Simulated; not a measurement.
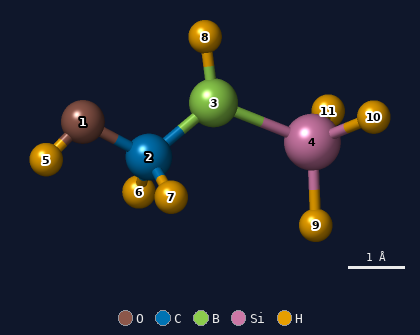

*The structure as given in the input (ball-and-stick view, seen at a tilt; atoms are numbered from 1 in the order of the input).*

Bond lengths as drawn: B–C 1.55 Å, B–H 1.20 Å, B–Si 2.02 Å, C–H 1.11 Å, C–O 1.41 Å, H–O 0.96 Å and H–Si 1.49 Å.

Molecular dynamics of CH₇BOSi (part 1 of 2)

System: CH₇BOSi, SMILES OCB[SiH3].
Method: RKS revPBE-d3bj/def2-SVP.

The geometry comes from this level: PBE0-D4/def2-TZVP. Figures and captions count atoms from 1; the log counts them from 0 in places.

**Output**
```
Functional definition: revPBE
  name "revPBE"
  cite "Zhang & Yang, Phys. Rev. Lett. 80, 890 (1998) doi:10.1103/PhysRevLett.80.890"
  cite "Perdew, Burke & Ernzerhof, Phys. Rev. Lett. 77, 3865 (1996) doi:10.1103/PhysRevLett.77.3865"
  parameter kappa = 1.245
  parameter beta = 0.06672455060314922
  exchange = pbe_x(kappa = kappa, mu = beta*pi^2/3)
  correlation = pbe_c(beta = beta)
1057 factors; their error is unknown
mean field evaluation 1: about -11736.4456 eV, gradient 5.1e1 eV
mean field evaluation 2: about -11689.1904 eV, gradient 1.3e2 eV
mean field evaluation 4: about -11742.2679 eV, gradient 7.3e0 eV
mean field evaluation 8: about -11742.4620 eV, gradient 2.5e-1 eV
mean field evaluation 16: about -11742.4038 eV, gradient 6.6e-5 eV
mean field -11742.40381312 eV, -431.5253808449 hartree, gradient 9.4e-6 eV, S^2 0.000000; 0 other end points of the search recorded, 0 dependent functions left out
the calculation of the forces begins
reference -11742.40385763 eV, -431.5253824807 hartree; 20, 20 occupied and 75, 75 virtual orbitals, 1057 factors
md step     0: t =     0.00 fs  T =   454.5 K  F+E_penalty+E_count = -11742.88214421 eV  E_kin = 0.646300 eV  (27 SCF iters)
these checks for a lower state are left out or cut short: starts, cluster_reference, orbital_swaps, neighbouring_geometries, increment
1057 factors; their error is unknown
mean field -11742.37184016 eV, -431.5242058603 hartree, gradient 9.4e-6 eV, S^2 0.000000; 0 other end points of the search recorded, 0 dependent functions left out
the calculation of the forces begins
reference -11742.37188498 eV, -431.5242075076 hartree; 20, 20 occupied and 75, 75 virtual orbitals, 1057 factors
md step     1: t =     2.00 fs  T =   426.0 K  F+E_penalty+E_count = -11742.84718581 eV  E_kin = 0.605699 eV  (28 SCF iters, 5 dispersion substeps)
[... from here on the SCF iterations and repeated set-up lines of each step are left out, up to the last step ...]
md step     2: t =     4.00 fs  T =   318.4 K  F+E_penalty+E_count = -11742.70379727 eV  E_kin = 0.452680 eV  (28 SCF iters, 5 dispersion substeps)
md step     3: t =     6.00 fs  T =   266.0 K  F+E_penalty+E_count = -11742.60425664 eV  E_kin = 0.378148 eV  (28 SCF iters, 5 dispersion substeps)
md step     4: t =     8.00 fs  T =   226.3 K  F+E_penalty+E_count = -11742.49460659 eV  E_kin = 0.321820 eV  (28 SCF iters, 5 dispersion substeps)
md step     5: t =    10.00 fs  T =   224.6 K  F+E_penalty+E_count = -11742.32763102 eV  E_kin = 0.319405 eV  (28 SCF iters, 5 dispersion substeps)
md step     6: t =    12.00 fs  T =   269.0 K  F+E_penalty+E_count = -11742.29867574 eV  E_kin = 0.382509 eV  (29 SCF iters, 5 dispersion substeps)
md step     7: t =    14.00 fs  T =   318.7 K  F+E_penalty+E_count = -11742.32730396 eV  E_kin = 0.453145 eV  (28 SCF iters, 5 dispersion substeps)
md step     8: t =    16.00 fs  T =   356.6 K  F+E_penalty+E_count = -11742.34319690 eV  E_kin = 0.506994 eV  (27 SCF iters, 5 dispersion substeps)
md step     9: t =    18.00 fs  T =   391.1 K  F+E_penalty+E_count = -11742.38164449 eV  E_kin = 0.556136 eV  (27 SCF iters, 5 dispersion substeps)
md step    10: t =    20.00 fs  T =   461.6 K  F+E_penalty+E_count = -11742.49602616 eV  E_kin = 0.656341 eV  (27 SCF iters, 5 dispersion substeps)
md step    11: t =    22.00 fs  T =   479.3 K  F+E_penalty+E_count = -11742.46812695 eV  E_kin = 0.681560 eV  (27 SCF iters, 5 dispersion substeps)
md step    12: t =    24.00 fs  T =   423.4 K  F+E_penalty+E_count = -11742.46455615 eV  E_kin = 0.601992 eV  (27 SCF iters, 5 dispersion substeps)
md step    13: t =    26.00 fs  T =   369.4 K  F+E_penalty+E_count = -11742.39380995 eV  E_kin = 0.525299 eV  (27 SCF iters, 5 dispersion substeps)
md step    14: t =    28.00 fs  T =   370.6 K  F+E_penalty+E_count = -11742.38547510 eV  E_kin = 0.526990 eV  (27 SCF iters, 5 dispersion substeps)
md step    15: t =    30.00 fs  T =   354.9 K  F+E_penalty+E_count = -11742.30943395 eV  E_kin = 0.504682 eV  (28 SCF iters, 5 dispersion substeps)
md step    16: t =    32.00 fs  T =   350.7 K  F+E_penalty+E_count = -11742.29944964 eV  E_kin = 0.498611 eV  (27 SCF iters, 5 dispersion substeps)
md step    17: t =    34.00 fs  T =   350.6 K  F+E_penalty+E_count = -11742.32995944 eV  E_kin = 0.498451 eV  (28 SCF iters, 5 dispersion substeps)
md step    18: t =    36.00 fs  T =   486.7 K  F+E_penalty+E_count = -11742.55743034 eV  E_kin = 0.692039 eV  (28 SCF iters, 5 dispersion substeps)
md step    19: t =    38.00 fs  T =   564.0 K  F+E_penalty+E_count = -11742.63783958 eV  E_kin = 0.801977 eV  (30 SCF iters, 5 dispersion substeps)
md step    20: t =    40.00 fs  T =   612.2 K  F+E_penalty+E_count = -11742.63120066 eV  E_kin = 0.870453 eV  (28 SCF iters, 5 dispersion substeps)
md step    21: t =    42.00 fs  T =   522.9 K  F+E_penalty+E_count = -11742.47764619 eV  E_kin = 0.743532 eV  (29 SCF iters, 5 dispersion substeps)
md step    22: t =    44.00 fs  T =   441.1 K  F+E_penalty+E_count = -11742.44520634 eV  E_kin = 0.627141 eV  (27 SCF iters, 5 dispersion substeps)
md step    23: t =    46.00 fs  T =   422.4 K  F+E_penalty+E_count = -11742.38884058 eV  E_kin = 0.600605 eV  (27 SCF iters, 5 dispersion substeps)
md step    24: t =    48.00 fs  T =   331.2 K  F+E_penalty+E_count = -11742.30051606 eV  E_kin = 0.470969 eV  (29 SCF iters, 5 dispersion substeps)
md step    25: t =    50.00 fs  T =   280.1 K  F+E_penalty+E_count = -11742.30059205 eV  E_kin = 0.398291 eV  (28 SCF iters, 5 dispersion substeps)
md step    26: t =    52.00 fs  T =   441.8 K  F+E_penalty+E_count = -11742.51947652 eV  E_kin = 0.628131 eV  (28 SCF iters, 5 dispersion substeps)
md step    27: t =    54.00 fs  T =   424.1 K  F+E_penalty+E_count = -11742.51334052 eV  E_kin = 0.603028 eV  (28 SCF iters, 5 dispersion substeps)
md step    28: t =    56.00 fs  T =   376.5 K  F+E_penalty+E_count = -11742.41634020 eV  E_kin = 0.535298 eV  (27 SCF iters, 5 dispersion substeps)
md step    29: t =    58.00 fs  T =   356.9 K  F+E_penalty+E_count = -11742.38591581 eV  E_kin = 0.507402 eV  (27 SCF iters, 5 dispersion substeps)
md step    30: t =    60.00 fs  T =   407.1 K  F+E_penalty+E_count = -11742.49397291 eV  E_kin = 0.578856 eV  (27 SCF iters, 5 dispersion substeps)
md step    31: t =    62.00 fs  T =   420.9 K  F+E_penalty+E_count = -11742.45859193 eV  E_kin = 0.598458 eV  (27 SCF iters, 5 dispersion substeps)
md step    32: t =    64.00 fs  T =   419.9 K  F+E_penalty+E_count = -11742.46347256 eV  E_kin = 0.597109 eV  (28 SCF iters, 5 dispersion substeps)
md step    33: t =    66.00 fs  T =   363.4 K  F+E_penalty+E_count = -11742.40221426 eV  E_kin = 0.516686 eV  (27 SCF iters, 5 dispersion substeps)
md step    34: t =    68.00 fs  T =   354.1 K  F+E_penalty+E_count = -11742.34918564 eV  E_kin = 0.503444 eV  (29 SCF iters, 5 dispersion substeps)
md step    35: t =    70.00 fs  T =   378.7 K  F+E_penalty+E_count = -11742.32640589 eV  E_kin = 0.538495 eV  (29 SCF iters, 5 dispersion substeps)
md step    36: t =    72.00 fs  T =   455.7 K  F+E_penalty+E_count = -11742.34477297 eV  E_kin = 0.647882 eV  (29 SCF iters, 5 dispersion substeps)
md step    37: t =    74.00 fs  T =   453.9 K  F+E_penalty+E_count = -11742.32387918 eV  E_kin = 0.645325 eV  (29 SCF iters, 5 dispersion substeps)
md step    38: t =    76.00 fs  T =   546.5 K  F+E_penalty+E_count = -11742.44200723 eV  E_kin = 0.776993 eV  (28 SCF iters, 5 dispersion substeps)
md step    39: t =    78.00 fs  T =   604.3 K  F+E_penalty+E_count = -11742.54160613 eV  E_kin = 0.859261 eV  (27 SCF iters, 5 dispersion substeps)
md step    40: t =    80.00 fs  T =   583.6 K  F+E_penalty+E_count = -11742.47716564 eV  E_kin = 0.829757 eV  (27 SCF iters, 5 dispersion substeps)
md step    41: t =    82.00 fs  T =   553.7 K  F+E_penalty+E_count = -11742.42003955 eV  E_kin = 0.787242 eV  (28 SCF iters, 5 dispersion substeps)
md step    42: t =    84.00 fs  T =   499.7 K  F+E_penalty+E_count = -11742.35581559 eV  E_kin = 0.710566 eV  (28 SCF iters, 5 dispersion substeps)
md step    43: t =    86.00 fs  T =   426.5 K  F+E_penalty+E_count = -11742.28386987 eV  E_kin = 0.606430 eV  (29 SCF iters, 5 dispersion substeps)
md step    44: t =    88.00 fs  T =   458.3 K  F+E_penalty+E_count = -11742.35653012 eV  E_kin = 0.651603 eV  (29 SCF iters, 5 dispersion substeps)
md step    45: t =    90.00 fs  T =   609.0 K  F+E_penalty+E_count = -11742.47868864 eV  E_kin = 0.865983 eV  (28 SCF iters, 5 dispersion substeps)
md step    46: t =    92.00 fs  T =   621.5 K  F+E_penalty+E_count = -11742.42763298 eV  E_kin = 0.883674 eV  (27 SCF iters, 5 dispersion substeps)
md step    47: t =    94.00 fs  T =   634.9 K  F+E_penalty+E_count = -11742.46868165 eV  E_kin = 0.902670 eV  (27 SCF iters, 5 dispersion substeps)
md step    48: t =    96.00 fs  T =   576.7 K  F+E_penalty+E_count = -11742.42433467 eV  E_kin = 0.819937 eV  (27 SCF iters, 5 dispersion substeps)
md step    49: t =    98.00 fs  T =   531.2 K  F+E_penalty+E_count = -11742.33811413 eV  E_kin = 0.755226 eV  (28 SCF iters, 5 dispersion substeps)
these checks for a lower state are left out or cut short: starts, cluster_reference, orbital_swaps, neighbouring_geometries, increment
1057 factors; their error is unknown
mean field -11741.96030744 eV, -431.5090823119 hartree, gradient 1.8e-5 eV, S^2 0.000000; 0 other end points of the search recorded, 0 dependent functions left out
the calculation of the forces begins
reference -11741.96035299 eV, -431.5090839858 hartree; 20, 20 occupied and 75, 75 virtual orbitals, 1057 factors
1057 factors; their error is unknown
mean field evaluation 416: about -11741.9632 eV, gradient 4.4e0 eV
mean field -11741.96030744 eV, -431.5090823119 hartree, gradient 1.8e-5 eV, S^2 0.000000; 1 other end points of the search recorded, 0 dependent functions left out
the calculation of the forces begins
reference -11741.96035299 eV, -431.5090839858 hartree; 20, 20 occupied and 75, 75 virtual orbitals, 1057 factors
md step    50: t =   100.00 fs  T =   558.1 K  F+E_penalty+E_count = -11742.42552387 eV  E_kin = 0.793590 eV  (27 SCF iters, 5 dispersion substeps)
```

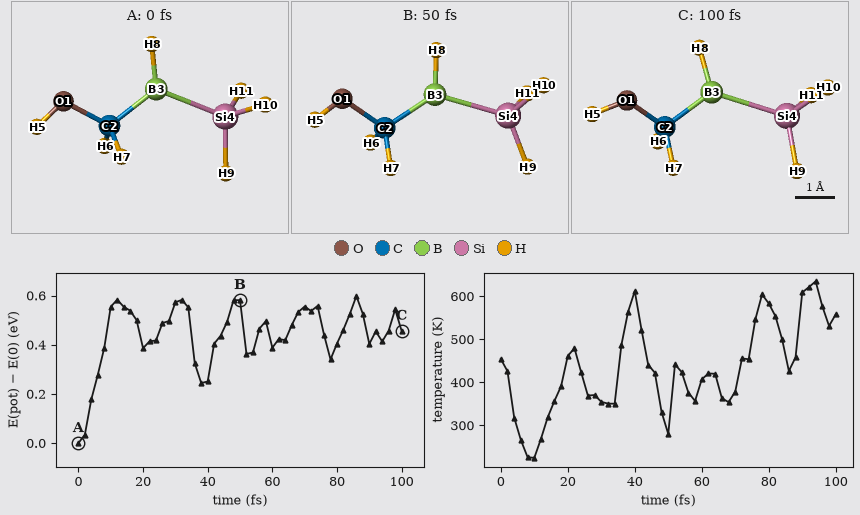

*Frames of the molecular dynamics (ball-and-stick, seen at a tilt) above the curves, on which the letters mark them.*

The trajectory kept here has 51 frames over 100 fs. The temperature starts at 455 K, ranges from 225 to 635 K and averages 474 K over the second half. The potential energy ends 0.457 eV above its first value. After an unweighted best fit of the last frame on the first, the root-mean-square displacement is 0.36 Å, and H7 has moved furthest (0.66 Å).

```
Total energy: -11742.42556942 eV, -431.5261803742 hartree
Atom 0 at    -1.178810     1.730708    -1.500848 Å, force    -0.417352     0.308458    -0.971932 eV/Å
Atom 1 at    -0.944998     1.000613    -0.347374 Å, force     0.193872     0.620085     2.142249 eV/Å
Atom 2 at    -0.049896    -0.229202    -0.616934 Å, force     0.408127    -0.519136     0.336774 eV/Å
Atom 3 at     1.206690    -1.161159     0.732438 Å, force     0.729233    -1.456143    -0.788844 eV/Å
Atom 4 at    -1.991650     2.271200    -1.502461 Å, force     0.034111    -0.147360     0.475660 eV/Å
Atom 5 at    -1.795992     0.439123     0.185950 Å, force    -0.208599    -0.118039    -0.724056 eV/Å
Atom 6 at    -0.695677     1.642940     0.579437 Å, force     0.243081    -0.217816    -0.834455 eV/Å
Atom 7 at    -0.226557    -0.694255    -1.719557 Å, force     0.215382    -0.215526    -0.177523 eV/Å
Atom 8 at     1.400719    -0.413702     2.014612 Å, force    -0.273227    -0.150040     0.363578 eV/Å
Atom 9 at     2.695815    -1.322597     0.247204 Å, force    -0.820771     0.386994    -0.067234 eV/Å
Atom 10 at     0.924406    -2.763074     0.836333 Å, force    -0.103856     1.508523     0.245783 eV/Å
Dipole moment:    -0.489079     0.297481     0.123642 e Å
```

**Trajectory as extended XYZ (Å, eV, eV/Å), 19 of the 51 frames kept, from step=0 to step=50**
```
11
Properties=species:S:1:pos:R:3:forces:R:3 step=0 time_fs=0.0 energy=-11742.88214 temperature=454.5
O    -0.8158    1.8797   -1.4012    0.0353  -0.4523  -0.6685
C    -0.3955    1.1191   -0.2900   -0.1459   0.2131  -0.4841
B     0.0134   -0.3366   -0.6184    0.0853  -0.1200   0.3015
Si    0.6396   -1.5844    0.8369   -0.0684   0.1552  -0.1351
H    -1.0470    2.7630   -1.1041   -0.1499   0.6137   0.2756
H    -1.1749    1.0633    0.4949   -0.3450  -0.1049   0.5195
H     0.4642    1.5835    0.2311    0.4764   0.1558   0.3878
H    -0.0418   -0.7350   -1.7458   -0.0191  -0.1770  -0.4682
H     0.6746   -0.9596    2.1901    0.0110   0.1316   0.3107
H     2.0109   -2.0795    0.5243    0.3132  -0.1306  -0.0616
H    -0.2620   -2.7706    0.9031   -0.1930  -0.2845   0.0224
11
Properties=species:S:1:pos:R:3:forces:R:3 step=3 time_fs=6.0 energy=-11742.60426 temperature=266.0
O    -0.8147    1.8278   -1.4331   -0.0924   1.4238   1.2605
C    -0.4127    1.1821   -0.2124    0.1390  -1.8132  -1.0262
B    -0.0155   -0.3814   -0.6225    0.1430   1.7739  -0.4224
Si    0.6584   -1.5667    0.8099    0.2105  -1.4137   0.5797
H    -1.0053    2.7586   -1.1253    0.0249  -0.7512  -0.7371
H    -1.2514    1.1104    0.5542    0.3073   0.0863  -0.1945
H     0.4508    1.7048    0.3219   -0.3800  -0.4160  -0.2639
H     0.0054   -0.6994   -1.8413   -0.2133   0.1982   0.8855
H     0.6354   -0.9585    2.1805    0.1557   0.2129   0.1046
H     2.0291   -2.2033    0.5424   -0.1810   0.4482  -0.0118
H    -0.1595   -2.8452    0.9960   -0.1137   0.2507  -0.1742
11
Properties=species:S:1:pos:R:3:forces:R:3 step=6 time_fs=12.0 energy=-11742.29868 temperature=269.0
O    -0.8145    1.7912   -1.4551    0.1016   1.1587   1.4641
C    -0.4285    1.1954   -0.1617   -0.5915  -2.0957  -2.1035
B    -0.0217   -0.3925   -0.6300    0.0979   2.8753   1.7940
Si    0.6838   -1.5626    0.7774   -0.4564  -0.9915   1.8478
H    -1.0315    2.7575   -1.3063    0.1994  -1.0211  -0.0532
H    -1.2823    1.1084    0.5747    0.0159   0.0671  -0.2416
H     0.3623    1.7196    0.4212    0.3024   0.0516  -0.2438
H    -0.0222   -0.6075   -1.7719   -0.2227  -0.3929  -1.2543
H     0.6641   -0.9349    2.2106    0.1516  -0.1505  -0.7908
H     1.9665   -2.2704    0.5680    0.7641   0.2279  -0.2621
H    -0.0883   -2.8627    0.9946   -0.3623   0.2710  -0.1565
11
Properties=species:S:1:pos:R:3:forces:R:3 step=8 time_fs=16.0 energy=-11742.34320 temperature=356.6
O    -0.8179    1.7764   -1.4509    0.3879  -0.7162   0.4544
C    -0.4552    1.1697   -0.1591   -0.3950  -0.0231  -0.9522
B    -0.0127   -0.3591   -0.6106   -0.3001   1.8995  -0.8205
Si    0.7001   -1.5660    0.7639    0.6817  -1.3711   0.2571
H    -1.0509    2.7176   -1.4665    0.0097   0.2940   0.8200
H    -1.3595    1.1175    0.5626    0.6958  -0.0752  -0.5326
H     0.3396    1.7560    0.4559   -0.6163  -0.6859  -0.7679
H    -0.1143   -0.5594   -1.8607    0.0635  -0.0925   1.1751
H     0.7443   -0.9788    2.1049    0.1085   0.5190   0.6961
H     2.0333   -2.2806    0.5443   -0.0170   0.5074  -0.2216
H    -0.0912   -2.8090    0.9766   -0.6188  -0.2559  -0.1080
11
Properties=species:S:1:pos:R:3:forces:R:3 step=11 time_fs=22.0 energy=-11742.46813 temperature=479.3
O    -0.8153    1.7535   -1.4364   -0.5700   1.4629  -1.5508
C    -0.5152    1.1276   -0.1947   -0.4367   1.2891  -1.0117
B    -0.0179   -0.2675   -0.5888    0.0916  -0.8107   0.8335
Si    0.7280   -1.5769    0.7543    0.2783  -0.5004   0.4392
H    -1.0750    2.7302   -1.5065    0.4770  -1.5062   1.1440
H    -1.3950    1.0964    0.4682   -0.4222  -0.2949   0.6086
H     0.2423    1.6814    0.3596    0.7329   0.4156   0.7183
H    -0.2689   -0.5113   -1.7124    0.0884  -0.5611  -0.9045
H     0.8918   -0.8992    2.1102   -0.1675  -0.1786  -0.1092
H     2.1329   -2.1409    0.4758   -0.4621   0.1540  -0.1441
H    -0.2322   -2.7928    0.8901    0.3902   0.5303  -0.0234
```

Run time: the run behind this (11 atoms in its input) took 76 s of wall time on 2 threads of Arm Neoverse V1. Launch command: `dft run in.yaml --threads 2 --pin off --events-out ev --progress --plain --max-ram 4352MiB`. The host was shared with other jobs. The program was a development build.
